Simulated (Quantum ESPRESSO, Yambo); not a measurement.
# BeTe (F-43m): G0W0 with Yambo, start to end, part 3 of 3

Aim: the G0W0 gap of BeTe (F-43m) on PBE, step by step.

Quantum ESPRESSO 7.5 and Yambo 5.3.0; PBE and many-body steps on it, plane waves. Known limits of the many-body steps: not at the basis limit; no spin-orbit coupling; coarse k mesh.

So far. Step 3 (Bands along the symmetry lines): The gap is 2.027 eV, as in the run before at this level. Step 4 (Empty states on the mesh, 4×4×4 mesh, 180 bands): On this mesh the gap is 2.027 eV.

## Step 6: Screening and self-energy, 4×4×4 mesh, 180 bands, screening to 231.3 eV

G0W0 replaces the xc potential by the self-energy, built once from these orbitals. Only a window of levels is corrected, while the sums run over the empty bands that the input names.

This step: G0W0 on PBE, plane waves, norm-conserving pseudopotentials.

Input file gw1.in:

```
HF_and_locXC
gw0
dyson
ppa
em1d
rim_cut
RandQpts= 1000000
RandGvec= 1 RL
EXXRLvcs= 88 Ry
VXCRLvcs= 352 Ry
Chimod= "HARTREE"
% BndsRnXp
 1 | 180 |
%
NGsBlkXp= 17 Ry
% LongDrXp
 1 | 1 | 1 |
%
% GbndRnge
 1 | 180 |
%
DysSolver= "n"
ExtendOut
PPAPntXp= 27.21138 eV
% QPkrange
 1 | 1 | 13 | 16 |
 7 | 7 | 13 | 16 |
%
```

Command:

```sh
$ OMP_NUM_THREADS=1 mpirun -n 4 yambo -F gw1.in -J gw1 -C gw1 > gw1.log
```

Log:

```text
 Yambo, version 5.3.0

 [02] CORE Variables Setup
 =========================

  [... cell, symmetries and grids as in the set-up ...]

  [02.05] Energies & Occupations
  ==============================

  [X] === General ===
  [X] Electronic Temperature                        :  0.000000  0.000000 [eV K]
  [X] Bosonic    Temperature                        :  0.000000  0.000000 [eV K]
  [X] Finite Temperature mode                       : no
  [X] El. density                                   :  0.61673E+24 [cm-3]
  [X] Fermi Level                                   :  8.438418 [eV]

  [X] === Gaps and Widths ===
  [X] Conduction Band Min                           :  2.026900 [eV]
  [X] Valence Band Max                              :  0.000000 [eV]
  [X] Filled Bands                                  :  14
  [X] Empty Bands                                   :   15  180
  [X] Direct Gap                                    :  3.644779 [eV]
  [X] Direct Gap localized at k                     :  1
  [X] Indirect Gap                                  :  2.026900 [eV]
  [X] Indirect Gap between kpts                     :   1   7
  [X] Last valence band width                       :  3.120670 [eV]
  [X] 1st conduction band width                     :  3.269928 [eV]

 [03] Transferred momenta grid and indexing
 ==========================================

 IBZ Q-points                                      :   8
 BZ  Q-points                                      :   64

 K/Q-points units:
 rlu = crystal or reduced units; cc = cartesian coordinates; iku = interal k-units

 Q [1]          [rlu]:  0.000000  0.000000  0.000000
 Q [2]          [rlu]:  0.54651E-16  0.26895E-16  0.25000
 Q [3]          [rlu]: -0.10930E-15 -0.53790E-16 -0.50000
 Q [4]          [rlu]:  0.45585E-17  0.25000      0.25000
 Q [5]          [rlu]:  0.71568E-16  0.25000      0.50000
 Q [6]          [rlu]:  0.40755E-16  0.25000     -0.25000
 Q [7]          [rlu]: -0.91171E-17 -0.50000     -0.50000
 Q [8]          [rlu]:  0.250000 -0.500000 -0.250000

 [04] Coloumb potential Random Integration (RIM)
 ===============================================

  [04.01] RIM initialization
  ==========================

  * Diagonal components only detected *

  8 x (sBL volume)        :  0.101203 [a.u.]
  sBZ random points       :  1000000
  Points outside the sBZ  :   7968281
  RL volume               :  0.809622 [a.u.]
  Integrated volume       :  0.812845 [a.u.]

  [04.02] RIM integrals
  =====================

  Gamma point sphere radius             :  0.084531 [a.u.]
  Points outside the sphere             :   800476
  [Int_sBZ(q=0) 1/q^2]*(Vol_sBZ)^(-1/3) =:  7.776341
                                 should be <:  7.795600

  Summary of Coulomb integrals for non-metallic bands |Q|[au] RIM/Bare

  Q [1] 0.100000E-4 0.997530 * Q [2] 0.254239 1.068480
  Q [4] 0.293569 1.066792 * Q [6] 0.415170 1.029814
  Q [5] 0.486830 1.022655 * Q [3] 0.508477 1.020683
  Q [7] 0.587139 1.017590 * Q [8] 0.656441 1.014612

 [05] Dipoles
 ============

  [05.01] Setup: observables and procedures
  =========================================

 [06] Dynamic Dielectric Matrix (PPA)
 ====================================

 [WR./gw1//ndb.pp]---------------------------------------------------------------
  Brillouin Zone Q/K grids (IBZ/BZ)                :    8   64    8   64
  RL vectors                                       :   5209 [WF]
  Coulomb cutoff potential                         : none
  Electronic Temperature                           :  0.000000 [K]
  Bosonic    Temperature                           :  0.000000 [K]
  PPA    diel. fun.  energies                      : Perdew, Burke & Ernzerhof(X)+Perdew, Burke & Ernzerhof(C)
  wavefunctions                                    : Perdew, Burke & Ernzerhof(X)+Perdew, Burke & Ernzerhof(C)
  Global Gauge                                     : length
  X matrix size                                    :   387
  X band range                                     :    1  180
  X e/h energy range                               : -1.000000 -1.000000 [eV]
  X Time ordering                                  : R
  X Hxc Kernel                                     : HARTREE
  X Drude frequency                                :  0.000000  0.000000
  X poles                                          :  100.0000 [o/o]
  RL vectors in the sum                            :   5209
  [r,Vnl] included                                 : yes
  Field direction                                  :  0.577350E-5  0.577350E-5  0.577350E-5
  BZ energy Double Grid                            : no
  BZ energy DbGd points                            : 0
  BZ Q point size factor                           : -1.000000
  X Optical Averaged directions                    : none

 [07] Local Exchange-Correlation + Non-Local Fock
 ================================================

 [VXC] Plane waves :   34327
 [EXS] Plane waves :   4285

 QP @ state[ 1 ] K range:  1  1
 QP @ state[ 1 ] b range:  13  16
 QP @ state[ 2 ] K range:   7   7
 QP @ state[ 2 ] b range:  13  16

 [xc] Functional : Perdew, Burke & Ernzerhof(X)+Perdew, Burke & Ernzerhof(C)
 [xc] LIBXC used to calculate xc functional
  PP Number of Atomic Species                      :  2
  NLCC RL compoments                               :   34327
  PP Number of Atomic Species                      :  2
  NLCC RL compoments                               :   34327

 [xc] E_xc :  -22.86069 [Ha]
      E_xc :  -45.72138 [Ry]

  Local XC kind (lXC) : Perdew, Burke & Ernzerhof(X)+Perdew, Burke & Ernzerhof(C)
  Non-Local XC kind (nlXC) : Hartree-Fock

  Corrections @ K [1] :  [eV]
 <13|nlXC|13> = -15.11881  0.17653E-16 <13|lXC|13> = -13.37049  0.80203E-22
 <14|nlXC|14> = -15.11863  0.43565E-17 <14|lXC|14> = -13.37049  0.14161E-15
 <15|nlXC|15> = -5.917710 -0.29029E-17 <15|lXC|15> = -10.43562  0.47206E-16
 <16|nlXC|16> = -5.917894  0.49395E-18 <16|lXC|16> = -10.43562  0.18882E-15

  Corrections @ K [7] :  [eV]
 <13|nlXC|13> = -14.62231  0.26650E-16 <13|lXC|13> = -11.87648  0.76707E-16
 <14|nlXC|14> = -14.62238 -0.92284E-17 <14|lXC|14> = -11.87648 -0.47203E-16
 <15|nlXC|15> = -5.120957  0.29921E-18 <15|lXC|15> = -8.959032 -0.11793E-16
 <16|nlXC|16> = -5.810336 -0.53086E-18 <16|lXC|16> = -9.791950  0.94287E-16

 [08] Dyson equation: Newton solver
 ==================================

  [08.01] G0W0 (W PPA)
  ====================

  [  GW  ] Bands range     :    1  180
  [GW/PPA] G damping       :  0.100000 [eV]

  QP @ state[ 1 ] K range:  1  1
  QP @ state[ 1 ] b range:  13  16
  QP @ state[ 2 ] K range:   7   7
  QP @ state[ 2 ] b range:  13  16

   Sc/G bands                                       :    1  180
   Sc/G damping                                     :  0.100000 ev
   Sc bands terminator                              : no
   Sx RL components                                 :   4285

   QP @ state[ 1 ] K range                          :  1  1
   QP @ state[ 1 ] b range                          :  13  16
   QP @ state[ 2 ] K range                          :   7   7
   QP @ state[ 2 ] b range                          :  13  16
   GF energies kind                                 : Perdew, Burke & Ernzerhof(X)+Perdew, Burke & Ernzerhof(C)
   GF WF`s kind                                     : Perdew, Burke & Ernzerhof(X)+Perdew, Burke & Ernzerhof(C)
   Xs energies kind                                 : Perdew, Burke & Ernzerhof(X)+Perdew, Burke & Ernzerhof(C)
   Xs WF`s kind                                     : Perdew, Burke & Ernzerhof(X)+Perdew, Burke & Ernzerhof(C)

 [11] Game Over & Game summary
```

Numbers from this step:

```yaml
g0w0_gap_on_the_points_computed: 2.868 eV
starting_gap_on_the_mesh: 2.027 eV
k_of_the_valence_top: 0, 0, 0
k_of_the_conduction_bottom: 0, -0.5, -0.5
least_direct_g0w0_gap_on_the_computed_points: 4.727 eV
z_at_the_valence_top: 0.8047
z_at_the_conduction_bottom: 0.8172
```

The gap on the mesh goes from 2.03 eV to 2.87 eV, a correction of +0.84 eV.

Limits: finite bands, cutoff and mesh; no spin-orbit coupling; coarse k mesh. v1 is the top filled band, c1 the lowest empty one. Levels before and after the correction, in eV, zero at the valence-band top of each column:

```
           conduction bottom  valence top
Kohn-Sham               2.03         0.00
     G0W0               2.87         0.00
```

```csv
,level,energy (eV)
Kohn-Sham,Γ v2-v1,0.000
Kohn-Sham,Γ c1-c2,3.645
Kohn-Sham,(0 -0.5 -0.5) v2-v1,-2.578
Kohn-Sham,(0 -0.5 -0.5) c1,2.027
Kohn-Sham,(0 -0.5 -0.5) c2,2.711
G0W0,Γ v2-v1,0.000
G0W0,Γ c1-c2,4.727
G0W0,(0 -0.5 -0.5) v2-v1,-2.738
G0W0,(0 -0.5 -0.5) c1,2.868
G0W0,(0 -0.5 -0.5) c2,3.637
```

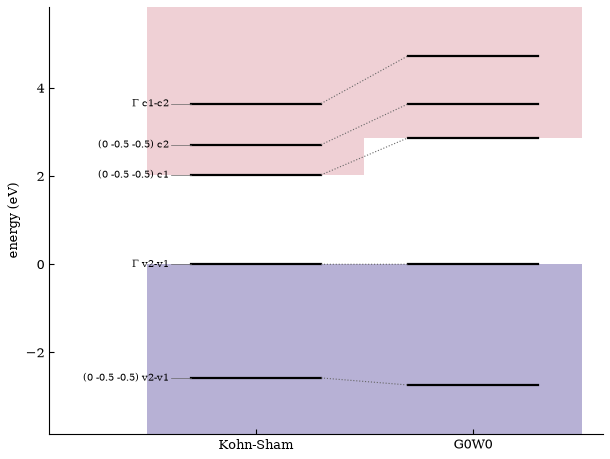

Levels before and after the correction. Shaded: valence and conduction bands.

## Step 7: Where the time went

Times are wall times on the hardware named with each run, good to a factor of about two.

| step | time | memory (GiB) |
| --- | --- | --- |
| ground state | 5.5 s | 0.27 |
| bands along the symmetry lines | 4.5 s | 0.24 |
| empty states on the mesh | 14 s | 0.46 |

## Step 8: Summary of results

```yaml
pbe_gap: 2.03 eV, indirect
g0w0_gap_on_the_mesh: 2.87 eV
gw_settings: 4×4×4 mesh, 180 bands, screening to 231.3 eV, Godby-Needs plasmon pole
known_limits: not at the basis limit; no spin-orbit coupling; coarse k mesh
```

G0W0 moves the gap on the mesh from 2.03 eV to 2.87 eV (+0.84 eV), with Z of 0.80 and 0.82 at the edges. Only 2 of the mesh's irreducible points were corrected, so a valley elsewhere could overtake. The dearest step here is «screening and self-energy». Against experiment, by G0W0@PBE: the gap of 2.87 eV lies +0.17 eV from the measured 2.7 eV (indirect, quoted 1997); the gap of 2.87 eV lies +0.07 eV from the measured 2.8 eV (indirect, quoted 1997). The calculation has static nuclei and no excitons; a measured gap holds zero-point and thermal motion, which mostly lowers it. With atoms this heavy the missing spin-orbit coupling can matter too. Bands and cutoff are finite, so the gap is not at the basis limit. The miss can reach some tenths of an eV and take either sign; the mesh is an error of its own. In the G0W0 run levels were corrected at 2 k points alone, so a gap called «on the mesh» is the least over those, and an edge elsewhere would be missed. The 4×4×4 mesh is coarse for this cell, which bears on the long-range parts of exchange and screening.

[Paths, hosts, dates, memory and timing lines, banners, echoed tables and standing remarks are left out of the program output.]

[Logs are printed without paths, hosts, clocks, repeated set-up lines and the standing remarks that a program may print on its own settings, such as how far it seeks lower states.]

[Runs of the session that timed out or met a known fault of the program may be left out.]

[Hosts, paths, dates, database ids (printed as entryN), source tags and the programs' standing remarks are cut or masked in the printed files.]
